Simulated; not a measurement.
# O_i (4-fold void) (+1) in a 96-atom cell of TiO2 (Pbcn), part 2 of 2

One charge state (+1) of a self-interstitial in TiO2 (Pbcn), run in a cell of 96 host atoms with 1 O put in.

Plane-wave PAW DFT, r2SCAN; relaxation and single points of a defect supercell at fixed charge in a uniform background.

So far: The structure; Relaxing the atoms, r2SCAN.

## 2. Relaxing the atoms, r2SCAN (continued)

Level of this step: plane-wave PAW DFT, r2SCAN; relaxation of all atoms of a defect supercell at fixed charge in a uniform background; PAW set soft_1.

Step by step:

| step | energy less that of the first step (eV) | largest force component (eV/Å) |
| --- | --- | --- |
| 1 | 0.0000 | 5.7633 |
| 2 | -3.1690 | 2.7811 |
| 3 | -4.1651 | 1.8403 |
| 4 | -4.7822 | 1.3031 |
| 5 | -5.2296 | 2.1841 |
| 6 | -5.5331 | 0.5686 |
| 7 | -5.6540 | 0.4002 |
| 8 | -5.7906 | 0.4509 |
| 9 | -5.8174 | 0.4591 |
| 10 | -5.7495 | 0.9098 |
| 11 | -5.8594 | 0.3096 |
| 12 | -5.8963 | 0.2291 |
| 13 | -5.9624 | 0.5447 |
| 14 | -5.9789 | 1.1532 |
| 15 | -6.1117 | 0.4048 |
| 16 | -6.1453 | 0.5505 |
| 17 | -6.1658 | 0.0981 |
| 18 | -6.1643 | 0.2566 |
| 19 | -6.1705 | 0.0914 |
| 20 | -6.1709 | 0.0154 |
| 21 | -6.1709 | 0.0154 |

Relaxation steps 10, 18 were tried and not accepted.

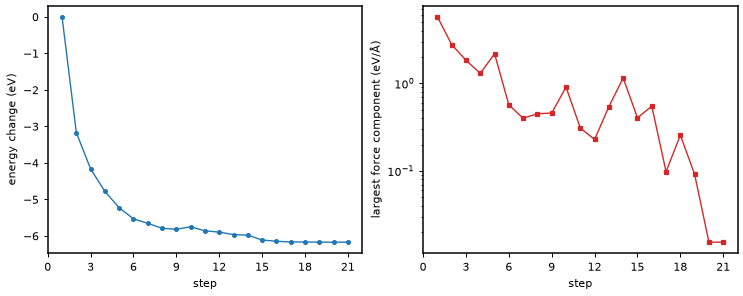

Energy and largest force along the relaxation.

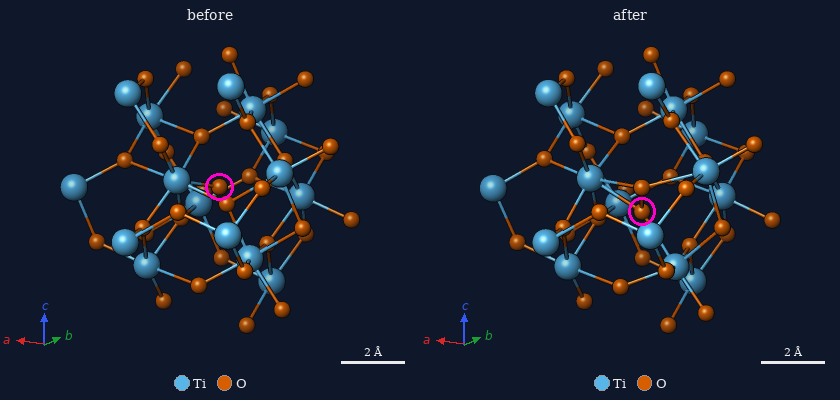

Before and after: the atoms that start within 5 Å of the centre. O97, which moves most, is ringed if it is among them.

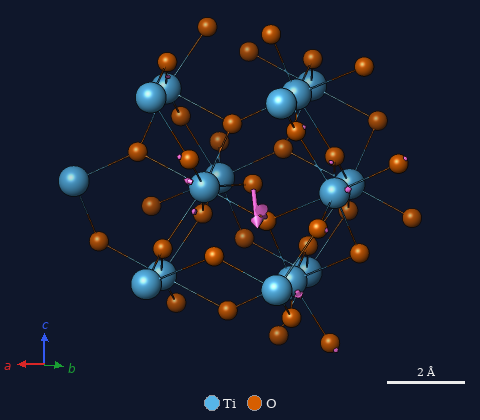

Displacements in the relaxation from the typed sites near the centre, scaled, the mean shift taken out; the longest in the cell stands for 1.36 Å.

The atoms that moved most (Å, from the sites as typed, ahead of the random displacement, the mean shift of all atoms taken out):

| atom | dx | dy | dz | length |
| --- | --- | --- | --- | --- |
| O97 | 0.382 | 0.837 | -1.002 | 1.360 |
| O9 | 0.489 | 0.464 | 0.396 | 0.782 |
| Ti3 | -0.182 | -0.042 | -0.239 | 0.303 |
| Ti52 | 0.175 | -0.206 | 0.089 | 0.285 |
| Ti1 | -0.095 | 0.165 | 0.054 | 0.198 |
| O31 | 0.074 | -0.162 | 0.023 | 0.179 |
| Ti16 | -0.098 | -0.090 | -0.076 | 0.154 |
| O60 | 0.126 | -0.060 | 0.032 | 0.143 |

The largest force component ends at 0.0154 eV/Å, within the tolerance of 0.02 eV/Å. The energy fell by 6.17 eV, counted from the randomly displaced start.

Neighbours of O97 at the end:

| atom | distance (Å) |
| --- | --- |
| O9 | 1.310 |
| Ti52 | 1.985 |
| Ti3 | 2.069 |
| O31 | 2.369 |
| O10 | 2.507 |
| O11 | 2.520 |
| O58 | 2.623 |
| O12 | 2.675 |

Among the atoms that came to bonding distance: O9–O97 1.31 Å (from 1.73).

## 3. Single point on the relaxed structure

Defect states can disperse in a cell of this size, so the energy is taken again at a 2×2×2 shifted mesh, on the relaxed structure. This run also reports how far each state near the gap is spread, and the spin density at the nuclei.

The sampling is now a 2×2×2 shifted mesh.

qp1_M1.point/input.yaml

```yaml
crystal:
  checkpoint: "../qp1_M1.relax.run"
  host: checkpoint
total_charge: 1
basis:
  ecutwfc: 500
  xc_grid: 2
hamiltonian:
  xc: r2scan
  pseudopotentials: { kind: paw, paw: { folder: soft_1 } }
kpoints:
  mp_grid: { grid: [2, 2, 2], shift: [0.5, 0.5, 0.5] }
magnetization:
  spin_polarized: true
  initial_magnetization: 1
  spin_locking: { lock_magnetization: hard }
scf:
  occupations: { method: fermi_dirac, width: 0.01 }
  max_iter: 100
output:
  forces: true
  eigenvalues: true
  charged_corrections:
    epsilon: [8.12, 6.56, 7.66]
    static_epsilon: [96.87, 32.6, 88.33]
    defect_position: [0.312369, 0.062218, 0.378465]
  eigenstates: { localisation: true }
  populations: true
  efg: {}
checkpoint:
  read: "../qp1_M1.relax.run"
  write: "../qp1_M1.point.run"
  compress: false
  write_wavefunctions: false
  write_every: 100000
```

Launch:

```console
> dft run input.yaml --threads 10 --pin off --max-ram 37683MiB --backend cuda --events-out ev --progress --plain --runs-dir out
```

Numbers of over 12 decimals in the logs are rounded to 6 here.

Output:

```text
[...]
crystal.checkpoint: the structure is that of <dir>, a `relax` run, at its step 21: its result, under r2scan at a charge of 1 e; 97 atoms read, 0 with a starting moment; crystal.structure_sha256 for this input is
[...]
GPU FFT provider: cuFFT
GPU libraries: cuBLAS 13.8.2, cuFFT 12.4.0, cuSOLVER 12.3.4
Crystal: 97 atoms, lattice volume = 981.528 Å³
Basis set: ecut = 500 eV, 24899 PW (Γ), exchange–correlation on 144×162×144 points (8 copies of the dense FFT grid, shifted against one another)
Bands: 484, of which v1, the nominal top of the filled ones, is band 387 counted from 1 (386 counted from 0)
Symmetry: 1 space group operations
[...]
k-points: 4 of 8 (time reversal used)
[...]
Stability of the state it starts from, as read at its close in the collinear treatment: not read, because the mixer in use, unlike msr1, does not test its closes by its own steps (another_mixer); its run was given moments
Starting moments: Σ|m| = 1 μB on 97 of 97 sites; this step starts from the density that it was given
[...]
GPU buffer pool allocated for 419904 grid points (all kernels)
[...]
SCF iter   7: F=-117255.046809 eV  HF=-117255.046809 eV  |F-HF|=1.88e-9  |Δ(HF+E_count)|=   1.22e-8  Δρ=1.22e-6 (↑1.22e-6 ↓1.22e-6)  dr2=3.66e-8  dr2_τ=4.92e-10  dr2_m=3.29e-10  M=1.000 μB ∫|m|=1.180 μB  ethr=1.29e-11  ⟨swp⟩=3.0  Hψ=9064  notcnv=0
SCF 1 converged in 7 iterations: F = -117255.046809 eV  dr2 = 3.66e-8
[...]
this state was not tested for a lower state beside it, because the mixer in use, unlike msr1, does not test its closes by its own steps (another_mixer; see scf.mixing.algorithm and scf.lower_state_search)
SCF converged after 7 iterations
Magnetization: 1.0000 μB (387.0000 up, 386.0000 down)
Absolute magnetization: 1.1820 μB (∫|ρ↑−ρ↓|, with the PAW one-centre terms)
[...]
Per-site moments (μB) at R_I (Å): [(-0.00321997, 0.737636), (-0.000157339, 0.771344), (-0.00295342, 0.741257), [... 94 left out ...]
Free energy (F): -117255.046809 eV
[...]
Internal energy: -117255.046809 eV  (E = F + TS)
E sigma→0 (E₀):  -117255.046809 eV
Fermi energy:    9.352358 (↑ 10.220626, ↓ 9.352017) eV
[...]
--- Forces (eV/Å), atoms counted from 1 ---
  atom   1  Ti    -0.00528153    -0.01017142     0.00598638
  atom   2  Ti     0.00560290    -0.00975167    -0.00637085
  [... 6 atoms left out ...]
  atom   9  O      0.00510577     0.00371518     0.00991449
  atom  10  O      0.00567708    -0.00215103     0.00522308
  [... 1 atom left out ...]
  atom  12  O      0.01825167    -0.00114575    -0.00726939
  [... 2 atoms left out ...]
  atom  15  Ti     0.00211211     0.01270374     0.00827925
  [... 7 atoms left out ...]
  atom  23  O     -0.00212735    -0.00147488    -0.00943557
  [... 1 atom left out ...]
  atom  25  Ti    -0.00578338    -0.01419641    -0.00342084
  [... 4 atoms left out ...]
  atom  30  O      0.01085036     0.00926456     0.00159416
  atom  31  O      0.00390388     0.01842621     0.00332800
  [... 20 atoms left out ...]
  atom  52  Ti     0.00590742    -0.00714547     0.01357684
  [... 44 atoms left out ...]
  atom  97  O      0.00600097     0.00496965    -0.01001263
  max |Σ_I F_I| component: 5.21e-3 eV/Å
--- PAW observables at the nuclei: V_zz in 10²¹ V/m², potentials from the cell's mean, atoms counted from 1 ---
  [... 16 lines on atoms farther from the defect left out ...]
  atom   9  O  V_zz =   +21.330877   η = 0.7385   by run symmetry: allowed
            electrostatic potential = -622.156899 V   contact ρ = 2162.195154 e/Å³   contact ρ_s (e/Å³): all electrons +0.591417, valence +1.429465
  atom  10  O  V_zz =    -2.930952   η = 0.7095   by run symmetry: allowed
[...]
atom  12  O  V_zz =    -2.749959   η = 0.7037   by run symmetry: allowed
[...]
atom  15  Ti V_zz =    +2.655485   η = 0.3675   by run symmetry: allowed
[...]
atom  23  O  V_zz =    -3.095556   η = 0.6449   by run symmetry: allowed
[...]
atom  25  Ti V_zz =    +3.083564   η = 0.9570   by run symmetry: allowed
[...]
atom  30  O  V_zz =    -2.954921   η = 0.5295   by run symmetry: allowed
[...]
atom  31  O  V_zz =    -3.304044   η = 0.4516   by run symmetry: allowed
[...]
atom  52  Ti V_zz =    -2.275762   η = 0.9123   by run symmetry: allowed
[...]
atom  97  O  V_zz =   +21.266878   η = 0.4408   by run symmetry: allowed
[...]
F Makov-Payne    = n/a  (the rows are of the electrons' constant alone; dft place-levels tells what screens the charge)
[...]
--- Band table (eV; the first three rows and the last of 8) ---
[...]
[... further k-points left out ...]
--- Löwdin populations: 97 sites ---
  site symbol       q [e]    m [muB]
     0     Ti     10.5204    -0.0096
     1     Ti     10.4955    -0.0004
  [... 6 atoms left out ...]
     8      O      6.1516     0.4619
     9      O      6.7001     0.0104
  [... 1 atom left out ...]
    11      O      6.7170     0.0011
  [... 2 atoms left out ...]
    14     Ti     10.4912    -0.0007
  [... 7 atoms left out ...]
    22      O      6.7117     0.0023
  [... 1 atom left out ...]
    24     Ti     10.5039    -0.0009
  [... 4 atoms left out ...]
    29      O      6.7072     0.0000
    30      O      6.6828     0.0032
  [... 20 atoms left out ...]
    51     Ti     10.5564    -0.0244
  [... 44 atoms left out ...]
    96      O      6.1675     0.3774
  spilling = 0.003212 (of n_electrons = 773.000000)
```

It took 19 s on 1 × NVIDIA H100 80GB HBM3 with 10 threads of AMD EPYC 7R13 (Zen 3), shared host; peak memory 3.7 GiB.

Under r2SCAN at a 2×2×2 shifted mesh the largest force component on this structure is 0.02 eV/Å.

States next to the filling edge at the first k-point, on the run's own zero (eigenstates.tsv). The participation number counts the atoms that a state is spread over, of 97; bands count from 0.

| spin | band | energy (eV) | occupation | participation | largest share on | share |
| --- | --- | --- | --- | --- | --- | --- |
| down | 380 | 8.447 | 1.00 | 43.5 | O95 | 0.05 |
| down | 381 | 8.467 | 1.00 | 42.7 | O33 | 0.05 |
| down | 382 | 8.480 | 1.00 | 45.7 | O5 | 0.05 |
| down | 383 | 8.507 | 1.00 | 42.7 | O17 | 0.07 |
| down | 384 | 8.574 | 1.00 | 55.8 | O22 | 0.04 |
| down | 385 | 8.671 | 1.00 | 16.7 | O9 | 0.12 |
| down | 386 | 10.035 | 0.00 | 3.9 | O9 | 0.38 |
| down | 387 | 11.817 | 0.00 | 34.5 | Ti73 | 0.07 |
| down | 388 | 11.832 | 0.00 | 36.3 | Ti4 | 0.06 |
| down | 389 | 11.847 | 0.00 | 37.0 | Ti37 | 0.05 |
| down | 390 | 11.880 | 0.00 | 37.0 | Ti15 | 0.06 |
| up | 381 | 8.449 | 1.00 | 53.3 | O47 | 0.04 |
| up | 382 | 8.466 | 1.00 | 42.3 | O33 | 0.05 |
| up | 383 | 8.475 | 1.00 | 52.0 | O11 | 0.05 |
| up | 384 | 8.530 | 1.00 | 40.9 | O31 | 0.07 |
| up | 385 | 8.576 | 1.00 | 24.5 | O60 | 0.11 |
| up | 386 | 8.647 | 1.00 | 20.4 | O17 | 0.12 |
| up | 387 | 11.817 | 0.00 | 33.2 | Ti73 | 0.07 |
| up | 388 | 11.831 | 0.00 | 35.0 | Ti4 | 0.06 |
| up | 389 | 11.847 | 0.00 | 37.2 | Ti37 | 0.05 |
| up | 390 | 11.878 | 0.00 | 36.7 | Ti15 | 0.07 |
| up | 391 | 11.893 | 0.00 | 39.1 | Ti88 | 0.05 |

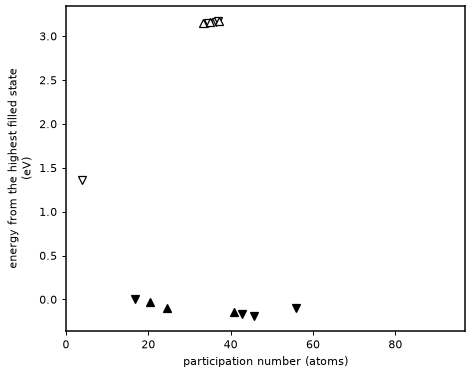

States next to the filling edge at the first k-point: energy against spread. Filled marks are occupied, open marks empty; triangles up and down are the spins.

Under r2SCAN at the first k-point of a 2×2×2 shifted mesh, the highest filled state is spin down, spread over 17 of 97 atoms, and the lowest empty one, 1.36 eV above it, is spin down, spread over 4 of 97 atoms.

Valence electrons by atom (Löwdin), nearest atoms first, with the excess over far atoms of the same element, which can also hold differences between inequivalent host sites (the log counts sites from 0):

| atom | distance from the centre (Å) | electrons | excess |
| --- | --- | --- | --- |
| O97 | 1.36 | 6.168 | -0.534 |
| O23 | 1.74 | 6.712 | 0.011 |
| O31 | 1.87 | 6.683 | -0.018 |
| Ti52 | 1.88 | 10.556 | 0.058 |
| O9 | 2.16 | 6.152 | -0.549 |
| O12 | 2.25 | 6.717 | 0.016 |
| O30 | 2.35 | 6.707 | 0.006 |
| O10 | 2.52 | 6.700 | -0.001 |

The largest moments in the atoms' spheres: O9 0.31, O97 0.25, O17 0.06, O56 0.06, O11 0.02, Ti52 -0.01 μB.

Isotropic hyperfine couplings from the contact spin densities (Fermi contact term with core polarisation, no dipolar part), the largest:

| atom | isotope | distance from the centre (Å) | contact spin density (e/Å³) | A (MHz) |
| --- | --- | --- | --- | --- |
| O9 | 17O | 2.16 | 0.591 | -53.1 |
| O97 | 17O | 1.36 | 0.499 | -44.8 |
| O17 | 17O | 3.26 | 0.158 | -14.2 |
| O56 | 17O | 4.32 | 0.154 | -13.8 |
| O11 | 17O | 3.39 | 0.0552 | -5.0 |
| O10 | 17O | 2.52 | 0.0259 | -2.3 |
| Ti52 | 47Ti | 1.88 | -0.0414 | 1.6 |
| O60 | 17O | 3.45 | -0.00980 | 0.9 |
| O12 | 17O | 2.25 | -0.00909 | 0.8 |
| O5 | 17O | 4.24 | -0.00848 | 0.8 |

From the caveats of place-levels on the r2SCAN run of this state at a 2×2×2 shifted mesh, each cut to its opening words:

- charge +1 (1 μB): the far atoms show a dipole or second moment of the defect's charge, for which the correction takes or leaves out 0.057 eV: further moments aren't read, and [...]
- charge +1 (1 μB): its displacements don't fall off away from the defect: farther atoms stand 0.037 Å off the host's places
- charge +1 (1 μB): flagged: stability check not made

## 4. Results

```yaml
charge: +1
total_moment: 1.00 μB, locked in the input
energy_gained_in_the_first_finished_relaxation_of_this_state_as_set_up: 6.17 eV, from the start as set up
largest_displacement_from_the_places_given_at_the_start: 1.36 Å
neighbours_of_o97: O 1.31, Ti 1.99, Ti 2.07, O 2.37, O 2.51, O 2.52 Å
correction_by_place_levels_image_charge_and_alignment_r2scan: 0.16 eV
highest_filled_state_at_the_first_k_point: spin down, spread over 17 of 97 atoms
lowest_empty_state_at_the_first_k_point: 1.36 eV above it, spin down, spread over 4 of 97 atoms
largest_moment_in_an_atom_s_sphere: 0.31 μB on O9
largest_contact_hyperfine_coupling: -53 MHz (17O, O9)
```

In words: At charge +1 the cell relaxes by 6.17 eV from its start (a figure that depends in part on that start) in its first finished relaxation; after the last one (r2SCAN) atoms stand up to 1.36 Å from the places given at the start; at the first k-point the highest filled state is spread over 17 of 97 atoms and the lowest empty one lies 1.36 eV above it. place-levels (r2SCAN) holds charge +1 at 1 μB, and puts (+1/0) at 0.84 eV above the valence top, with a gap of 3.05 eV. The energy fell by 6.171 eV from the randomly displaced start; against the sites as typed, O97 ends farthest off, by 1.36 Å, once the mean shift is taken out. O97 ends 1.36 Å from where it was put, so the defect's name tells the start alone. Against a neutral run at the same places, place-levels reads the difference in charge as narrow (0.84 Å where it is widest against the cell, wide from 1.70 Å); the carrier so read can be that of either run. Limits: r2SCAN makes the gap too small and tends to spread out bound carriers.

[Logs are printed without paths, hosts, clocks, repeated set-up lines and the standing remarks that a program may print on its own settings, such as how far it seeks lower states.]

[Hosts, paths, dates, database ids (printed as entryN), source tags and the programs' standing remarks are cut or masked in the printed files.]

[A defect's name tells the site on which it was built; relaxed atoms can leave that site.]

[For some hosts the program warned that the k-mesh of the response run may be too coarse for force constants and the static dielectric constant; such warnings are not shown here.]
